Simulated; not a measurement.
**Mg2− (quartet): one geometry, many settings at distance Mg1–Mg2 = 2.707 Å**

What do other methods and options give for Mg2− (quartet) at this geometry, and how long do they take?

Program: an electronic-structure code, Gaussian basis. Level of theory: the settings change from run to run. These are calculated values, not measurements.

36 further runs of the same task are left out: 12 for a known fault of the program, 23 that didn't finish, 1 set aside as unsound or not needed.

## Step 1: What is computed

The geometry derives from a PBE0/def2-TZVPD stationary point (not a proven minimum). One bond is set to the value named and the two fragments are kept rigid.

2 atoms, charge -1, spin multiplicity 4.

Atoms are counted from 1 here; the program's logs count them from 0.

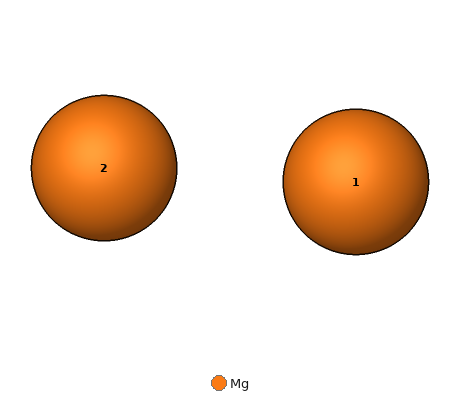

The structure; magnesium orange; atoms are numbered from 1 in the order of the file.

Coordinates:

```xyz
2

Mg    0.0000    0.0000    0.0000
Mg    0.0000    0.0000    2.7066
```

## Step 2: CASSCF(5,4)/def2-SVPD

The input, in.yaml:

```yaml
crystal:
  periodic: [false, false, false]
  atoms:
    - {symbol: Mg, position_ang: [0.000000, 0.000000, 0.000000]}
    - {symbol: Mg, position_ang: [0.000000, 0.000000, 2.706600]}
basis:
  gaussian: {orbitals: def2-SVPD}
total_charge: -1
magnetization: {spin_polarized: false, initial_magnetization: 3}
correlation: {active_space: {window: {electrons: 5, orbitals: 4}}}
scf: {lower_state_search: off}
output: {forces: true}
```

Command:

```console
$ dft run in.yaml --threads 1 --pin off --events-out ev --progress --plain --max-ram 2393MiB
```

The log of the run:

```text
Functional definition: HF
  name "HF"
  cite "Fock, Z. Phys. 61, 126 (1930) doi:10.1007/BF01340294"
  parent pbe
  exchange = exact_x
  correlation = 0
these checks for a lower state are left out or cut short: stability, starts, cluster_reference, orbital_swaps, neighbouring_geometries, increment
310 factors; integrals over basis functions are off by at most 6.7e-4 eV
mean field evaluation 1: about -10855.0153 eV, gradient 8.7e0 eV
mean field evaluation 2: about -10855.4913 eV, gradient 8.6e0 eV
mean field evaluation 4: about -10857.6544 eV, gradient 1.0e0 eV
mean field evaluation 8: about -10857.8841 eV, gradient 4.2e-1 eV
mean field evaluation 16: about -10857.8890 eV, gradient 5.7e-5 eV
mean field -10857.88901276 eV, -399.0200614773 hartree, gradient 1.0e-5 eV, S^2 3.750000; 0 other end points of the search recorded, 0 dependent functions left out
reference -10857.88901276 eV, -399.0200614773 hartree; 14, 11 occupied and 28, 31 virtual orbitals, 310 factors
state -10858.15646854 eV, -399.0298902962 hartree
the calculation of the forces begins
Total energy: -10858.15646854 eV, -399.0298902962 hartree
Atom 0 at     0.000000     0.000000     0.000000 Å, force     0.000000    -0.000000    -0.737670 eV/Å
Atom 1 at     0.000000     0.000000     2.706600 Å, force    -0.000000     0.000000     0.737670 eV/Å
Dipole moment:     0.000000     0.000000     0.000000 e Å
Checks for a lower state left out: stability, starts, cluster_reference, orbital_swaps, neighbouring_geometries, increment
```

Wall time 0.72 s (1 thread of Arm Neoverse V1, shared host).

From the report: 4 determinants; active occupations 2.00, 1.00, 1.00, 1.00.

## Step 3: CASCI(3,7)/6-31G

The input, in.yaml:

```yaml
crystal:
  periodic: [false, false, false]
  atoms:
    - {symbol: Mg, position_ang: [0.000000, 0.000000, 0.000000]}
    - {symbol: Mg, position_ang: [0.000000, 0.000000, 2.706600]}
basis:
  gaussian: {orbitals: 6-31G, fitting: {mean_field: def2-universal-jkfit}}
total_charge: -1
magnetization: {spin_polarized: false, initial_magnetization: 3}
correlation: {active_space: {window: {electrons: 3, orbitals: 7}, fixed_orbitals: true}}
scf: {lower_state_search: light}
```

Same command.

The log of the run:

```text
Functional definition: HF
  name "HF"
  cite "Fock, Z. Phys. 61, 126 (1930) doi:10.1007/BF01340294"
  parent pbe
  exchange = exact_x
  correlation = 0
224 factors; integrals over basis functions are off by at most 1.8e-2 eV
mean field evaluation 1: about -10860.2551 eV, gradient 5.7e0 eV
mean field evaluation 2: about -10860.8739 eV, gradient 1.1e0 eV
mean field evaluation 4: about -10860.8964 eV, gradient 3.6e-2 eV
mean field evaluation 8: about -10860.9286 eV, gradient 2.4e-1 eV
mean field evaluation 16: about -10860.9706 eV, gradient 2.7e-1 eV
mean field evaluation 32: about -10860.2551 eV, gradient 5.7e0 eV
mean field evaluation 64: about -10860.3323 eV, gradient 3.0e0 eV
mean field -10861.14694111 eV, -399.1397881358 hartree, gradient 7.0e-7 eV, S^2 3.750000; 15 other end points of the search recorded, 0 dependent functions left out
reference -10861.14694111 eV, -399.1397881358 hartree; 14, 11 occupied and 12, 15 virtual orbitals, 224 factors
state -10861.17308921 eV, -399.1407490610 hartree
Total energy: -10861.17308921 eV, -399.1407490610 hartree
```

Wall time 0.51 s (1 thread of Arm Neoverse V1, shared host).

From the report: 4 determinants; active occupations 1.00, 1.00, 1.00, 0.00, 0.00, 0.00, 0.00.

## Step 4: CCSD on ROHF/def2-SVPD

The input, in.yaml:

```yaml
crystal:
  periodic: [false, false, false]
  atoms:
    - {symbol: Mg, position_ang: [0.000000, 0.000000, 0.000000]}
    - {symbol: Mg, position_ang: [0.000000, 0.000000, 2.706600]}
basis:
  gaussian: {orbitals: def2-SVPD}
total_charge: -1
magnetization: {spin_polarized: false, initial_magnetization: 3}
correlation: {method: ccsd, electrons: outside_noble_gas}
```

The command is unchanged.

The log of the run:

```text
Functional definition: HF
  name "HF"
  cite "Fock, Z. Phys. 61, 126 (1930) doi:10.1007/BF01340294"
  parent pbe
  exchange = exact_x
  correlation = 0
310 factors; integrals over basis functions are off by at most 6.7e-4 eV
mean field evaluation 1: about -10855.0153 eV, gradient 8.7e0 eV
mean field evaluation 2: about -10855.4913 eV, gradient 8.6e0 eV
mean field evaluation 4: about -10857.6544 eV, gradient 1.0e0 eV
mean field evaluation 8: about -10857.8841 eV, gradient 4.2e-1 eV
mean field evaluation 16: about -10857.8890 eV, gradient 5.7e-5 eV
mean field evaluation 32: about -10857.9117 eV, gradient 2.9e-1 eV
mean field evaluation 64: about -10855.0153 eV, gradient 8.7e0 eV
mean field evaluation 96: about -10857.8890 eV, gradient 4.3e-6 eV
mean field evaluation 128: about -10857.8889 eV, gradient 6.7e-2 eV
mean field evaluation 160: about -10858.1537 eV, gradient 8.9e-2 eV
mean field evaluation 192: about -10858.1351 eV, gradient 2.8e-1 eV
mean field evaluation 224: about -10858.1561 eV, gradient 9.0e-2 eV
mean field evaluation 256: about -10858.1513 eV, gradient 2.6e-1 eV
mean field evaluation 288: about -10856.7730 eV, gradient 1.2e-2 eV
mean field evaluation 320: about -10856.9126 eV, gradient 1.0e-2 eV
mean field evaluation 352: about -10856.4954 eV, gradient 6.7e-1 eV
mean field evaluation 384: about -10856.2857 eV, gradient 4.6e-3 eV
mean field evaluation 416: about -10855.5730 eV, gradient 5.3e-1 eV
mean field evaluation 448: about -10855.5806 eV, gradient 1.2e-1 eV
mean field evaluation 480: about -10855.5704 eV, gradient 2.7e-1 eV
mean field evaluation 512: about -10855.2921 eV, gradient 4.4e-1 eV
mean field evaluation 544: about -10855.2855 eV, gradient 3.0e-4 eV
mean field evaluation 576: about -10855.7470 eV, gradient 2.5e0 eV
mean field evaluation 608: about -10854.8193 eV, gradient 9.2e-4 eV
mean field evaluation 640: about -10858.1561 eV, gradient 8.3e-2 eV
mean field evaluation 672: about -10855.2488 eV, gradient 3.0e-1 eV
mean field evaluation 704: about -10855.5934 eV, gradient 1.6e0 eV
mean field evaluation 736: about -10855.6161 eV, gradient 5.4e-1 eV
mean field evaluation 768: about -10855.4323 eV, gradient 6.3e-3 eV
mean field evaluation 800: about -10855.7948 eV, gradient 2.3e0 eV
mean field evaluation 832: about -10856.5062 eV, gradient 6.0e-2 eV
mean field evaluation 864: about -10853.6339 eV, gradient 6.0e-2 eV
mean field evaluation 896: about -10856.0362 eV, gradient 3.7e0 eV
mean field evaluation 928: about -10855.9904 eV, gradient 2.6e0 eV
mean field evaluation 960: about -10853.2391 eV, gradient 3.9e0 eV
mean field evaluation 992: about -10853.6997 eV, gradient 1.5e-3 eV
mean field evaluation 1024: about -10856.3823 eV, gradient 4.3e-1 eV
mean field evaluation 1056: about -10855.7032 eV, gradient 2.2e0 eV
mean field evaluation 1088: about -10856.1027 eV, gradient 4.9e-1 eV
mean field -10858.15646854 eV, -399.0298902962 hartree, gradient 7.2e-6 eV, S^2 3.750000; 29 other end points of the search recorded, 0 dependent functions left out
mean field evaluation 1120: about -10858.1548 eV, gradient 9.8e-2 eV
mean field evaluation 1152: about -10858.1957 eV, gradient 6.9e-1 eV
mean field evaluation 1184: about -10858.1926 eV, gradient 9.0e-3 eV
mean field evaluation 1216: about -10858.1780 eV, gradient 5.8e-1 eV
determinant -10858.15646854 eV, -399.0298902962 hartree, with singles and doubles -10859.71538831 eV, -399.0871795411 hartree
determinant -10857.88901276 eV, -399.0200614773 hartree, with singles and doubles -10859.84052212 eV, -399.0917781237 hartree
determinant -10856.91256267 eV, -398.9841775983 hartree, with singles and doubles -10858.60703131 eV, -399.0464481724 hartree
determinant -10856.77302180 eV, -398.9790495659 hartree, with singles and doubles -10858.27121235 eV, -399.0341070534 hartree
determinant -10856.50631553 eV, -398.9692482914 hartree, with singles and doubles -10858.45411863 eV, -399.0408287350 hartree
determinant -10856.39334422 eV, -398.9650966722 hartree, with singles and doubles -10857.78350036 eV, -399.0161839683 hartree
determinant -10856.28569923 eV, -398.9611407920 hartree, with singles and doubles -10858.07373696 eV, -399.0268499666 hartree
determinant -10855.85942917 eV, -398.9454756564 hartree, with singles and doubles -10858.27423302 eV, -399.0342180608 hartree
determinant -10855.62678372 eV, -398.9369260936 hartree, with singles and doubles -10856.97550119 eV, -398.9864905466 hartree
determinant -10855.59782826 eV, -398.9358620000 hartree, with singles and doubles -10857.05666049 eV, -398.9894730956 hartree
determinant -10855.58142184 eV, -398.9352590753 hartree, with singles and doubles -10857.70847436 eV, -399.0134268135 hartree
determinant -10855.57548524 eV, -398.9350409091 hartree, with singles and doubles -10857.87147804 eV, -399.0194170882 hartree
determinant -10855.43230500 eV, -398.9297791326 hartree, with singles and doubles -10857.17903270 eV, -398.9939701914 hartree
determinant -10855.28552675 eV, -398.9243851312 hartree, with singles and doubles -10857.12731790 eV, -398.9920697076 hartree
determinant -10855.24522599 eV, -398.9229041055 hartree, with singles and doubles -10857.11753141 eV, -398.9917100608 hartree
determinant -10854.81930059 eV, -398.9072516358 hartree, with singles and doubles -10856.62571476 eV, -398.9736361323 hartree
determinant -10858.15646854 eV, -399.0298902962 hartree, with singles and doubles -10859.71596862 eV, -399.0872008670 hartree
determinant -10857.88901276 eV, -399.0200614773 hartree, with singles and doubles -10859.84080231 eV, -399.0917884202 hartree
10 core orbitals not correlated: weight in the atoms' cores, before any rotation towards them, 1.000 or more for the frozen orbitals, at most 0.000 for the correlated occupied ones
reference -10857.88901276 eV, -399.0200614773 hartree; 4, 1 occupied and 28, 31 virtual orbitals, 310 factors
second order -1.50273138 eV of doubles, -0.06327197 eV of singles
cycle   1  -1.95178946 eV  change    8.7e-8 eV  update   1.1e-6
Total energy: -10859.84080222 eV, -399.0917884171 hartree
```

Wall time 4.8 s (1 thread of Arm Neoverse V1, shared host).

From the report: correlation -1.9518 eV; T1 0.037; largest double amplitude 0.07.

## Step 5: NEVPT2(3,6)/STO-3G

The input, in.yaml:

```yaml
crystal:
  periodic: [false, false, false]
  atoms:
    - {symbol: Mg, position_ang: [0.000000, 0.000000, 0.000000]}
    - {symbol: Mg, position_ang: [0.000000, 0.000000, 2.706600]}
basis:
  gaussian: {orbitals: STO-3G}
total_charge: -1
magnetization: {spin_polarized: false, initial_magnetization: 3}
correlation: {method: sc_nevpt2, electrons: outside_noble_gas, active_space: {window: {electrons: 3, orbitals: 6}, states: [{multiplicity: 4, weights: [0.5, 1]}]}}
scf: {lower_state_search: off}
```

Launched as before.

The log of the run:

```text
Functional definition: HF
  name "HF"
  cite "Fock, Z. Phys. 61, 126 (1930) doi:10.1007/BF01340294"
  parent pbe
  exchange = exact_x
  correlation = 0
these checks for a lower state are left out or cut short: stability, starts, cluster_reference, orbital_swaps, neighbouring_geometries, increment
279 factors; integrals over basis functions are off by at most 2.5e-8 eV
mean field evaluation 1: about -10703.2606 eV, gradient 5.8e0 eV
mean field evaluation 2: about -10703.6024 eV, gradient 5.8e0 eV
mean field evaluation 4: about -10704.3007 eV, gradient 2.4e-1 eV
mean field evaluation 8: about -10704.3013 eV, gradient 1.3e-3 eV
mean field evaluation 16: about -10704.3013 eV, gradient 5.1e-5 eV
mean field -10704.30130827 eV, -393.3758174429 hartree, gradient 6.3e-7 eV, S^2 3.750000; 0 other end points of the search recorded, 0 dependent functions left out
reference -10704.30130827 eV, -393.3758174429 hartree; 14, 11 occupied and 4, 7 virtual orbitals, 279 factors
state -10704.99494843 eV, -393.4013082487 hartree
state -10704.89214098 eV, -393.3975301444 hartree
state -10704.99494843 eV, -393.4013082487 hartree; corrected -10705.52651058 eV, -393.4208427974 hartree
state -10704.89214098 eV, -393.3975301444 hartree; corrected -10705.50093144 eV, -393.4199027813 hartree
Total energy: -10705.50945782 eV, -393.4202161200 hartree
Checks for a lower state left out: stability, starts, cluster_reference, orbital_swaps, neighbouring_geometries, increment
```

Wall time 0.6 s (1 thread of Arm Neoverse V1, shared host).

From the report: 10 determinants; active occupations (of the averaged states) 1.00, 1.00, 0.67, 0.33, 0.00, 0.00.

## Step 6: HF/aug-cc-pVDZ

The input, in.yaml:

```yaml
crystal:
  periodic: [false, false, false]
  atoms:
    - {symbol: Mg, position_ang: [0.000000, 0.000000, 0.000000]}
    - {symbol: Mg, position_ang: [0.000000, 0.000000, 2.706600]}
basis:
  gaussian: {orbitals: aug-cc-pVDZ, point_charges: [{charge: -1.00, position_ang: [4.964, -0.863, 0.921]}]}
total_charge: -1
magnetization: {spin_polarized: false, initial_magnetization: 3}
hamiltonian: {xc: hf}
scf: {lower_state_search: off}
output: {orbitals: {seedname: orbitals}}
```

Same command.

The log of the run:

```text
Functional definition: HF
  name "HF"
  cite "Fock, Z. Phys. 61, 126 (1930) doi:10.1007/BF01340294"
  parent pbe
  exchange = exact_x
  correlation = 0
these checks for a lower state are left out or cut short: stability, starts, cluster_reference, orbital_swaps, neighbouring_geometries, increment
526 factors; integrals over basis functions are off by at most 5.2e-4 eV
mean field evaluation 1: about -10856.9008 eV, gradient 9.9e0 eV
mean field evaluation 2: about -10856.9457 eV, gradient 9.9e0 eV
mean field evaluation 4: about -10858.6177 eV, gradient 4.7e0 eV
mean field evaluation 8: about -10859.9546 eV, gradient 6.7e-1 eV
mean field evaluation 16: about -10860.0453 eV, gradient 5.2e-2 eV
a density is far from that of the atoms, so the factors are made again for it
547 factors; integrals over basis functions are off by at most 5.2e-4 eV
mean field -10860.04558653 eV, -399.0993141017 hartree, gradient 2.5e-6 eV, S^2 3.750000; 0 other end points of the search recorded, 0 dependent functions left out
reference -10860.04558653 eV, -399.0993141017 hartree; 14, 11 occupied and 40, 43 virtual orbitals, 547 factors
Total energy: -10860.04558653 eV, -399.0993141017 hartree
Checks for a lower state left out: stability, starts, cluster_reference, orbital_swaps, neighbouring_geometries, increment
```

Wall time 0.6 s (1 thread of Arm Neoverse V1, shared host).

## Step 7: CISDTQ/def2-mTZVP

The input, in.yaml:

```yaml
crystal:
  periodic: [false, false, false]
  atoms:
    - {symbol: Mg, position_ang: [0.000000, 0.000000, 0.000000]}
    - {symbol: Mg, position_ang: [0.000000, 0.000000, 2.706600]}
basis:
  gaussian: {orbitals: def2-mTZVP}
total_charge: -1
magnetization: {spin_polarized: false, initial_magnetization: 3}
correlation: {active_space: {ras: {orbitals: [1, 3, 14], electrons: 5, max_holes: 4, max_particles: 4}, fixed_orbitals: true}}
scf: {lower_state_search: light}
output: {forces: true}
```

Same command.

The log of the run:

```text
Functional definition: HF
  name "HF"
  cite "Fock, Z. Phys. 61, 126 (1930) doi:10.1007/BF01340294"
  parent pbe
  exchange = exact_x
  correlation = 0
293 factors; integrals over basis functions are off by at most 1.7e-4 eV
mean field evaluation 1: about -10855.0543 eV, gradient 4.2e0 eV
mean field evaluation 2: about -10855.1434 eV, gradient 3.9e0 eV
mean field evaluation 4: about -10855.5102 eV, gradient 7.1e-1 eV
mean field evaluation 8: about -10855.5396 eV, gradient 1.4e-3 eV
mean field evaluation 16: about -10855.5396 eV, gradient 1.0e-4 eV
mean field evaluation 32: about -10856.0526 eV, gradient 4.3e-2 eV
mean field evaluation 64: about -10855.6413 eV, gradient 5.3e-3 eV
mean field evaluation 96: about -10855.8713 eV, gradient 7.0e-1 eV
mean field evaluation 128: about -10856.0433 eV, gradient 4.0e-1 eV
mean field evaluation 160: about -10856.0511 eV, gradient 5.1e-1 eV
mean field evaluation 192: about -10855.9794 eV, gradient 9.3e-1 eV
mean field evaluation 224: about -10855.5367 eV, gradient 2.5e-1 eV
mean field -10856.05254071 eV, -398.9525723745 hartree, gradient 1.9e-6 eV, S^2 3.750000; 18 other end points of the search recorded, 0 dependent functions left out
reference -10856.05254071 eV, -398.9525723745 hartree; 14, 11 occupied and 14, 17 virtual orbitals, 293 factors
state -10857.07984220 eV, -398.9903250079 hartree
the calculation of the forces begins
Total energy: -10857.07984220 eV, -398.9903250079 hartree
Atom 0 at     0.000000     0.000000     0.000000 Å, force    -0.000000     0.000000     0.937668 eV/Å
Atom 1 at     0.000000     0.000000     2.706600 Å, force     0.000000     0.000000    -0.937668 eV/Å
Dipole moment:     0.000000    -0.000000     0.001607 e Å
```

It took 1.6 s on 1 thread of Arm Neoverse V1, shared host.

From the report: 10,293 determinants.

(Continued in part 2 of 2.)
